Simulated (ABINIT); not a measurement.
# Electron bands of Cl₂

Cl₂ (space group Cmce, No. 64), a = 6.290 Å, b = 4.500 Å and c = 8.210 Å. The plot shows bands computed with PBE in ABINIT (a plane-wave cutoff of 680 eV). Dots are the computed points. Zero is the top of the valence band.

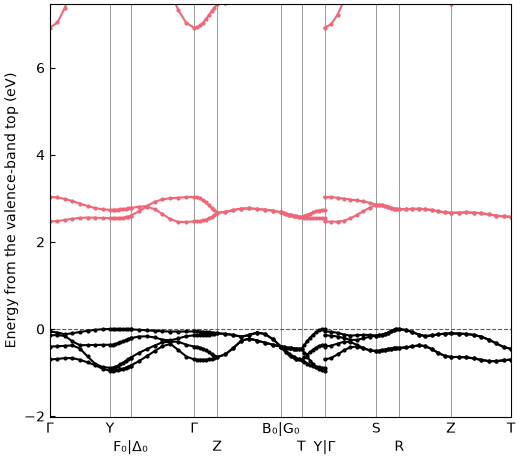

## Read from the plot

1. Where on the path does the valence band peak?
2. Where does the lowest empty state lie?
3. Is the gap on this path direct, and how large is it?

## Answers

1. At Y. Another maximum, at R, lies only 5 meV lower.
2. Between Γ and Δ₀ (about 25 % of the way from Γ). Another minimum, between Γ and S (about 12 % of the way from Γ), lies only 8 meV higher.
3. Indirect, 2.46 eV; the smallest vertical gap is 2.51 eV.

Gaps from PBE tend to fall short of measured ones, often by a third or more.

Measured cost of this study's runs, whether or not they are used above (ABINIT, PBE, Cl, 4 atoms, cutoff 25 Ha), all on 8 MPI ranks of Intel Xeon Platinum 8488C (Sapphire Rapids), shared host:

| run | k-mesh | wall time |
| --- | --- | --- |
| SCF | 6×6×4 | 16 s |
| bands | – | 18 s |

Each time is that of one step. Some steps read the files of earlier runs, which need not all be listed here.
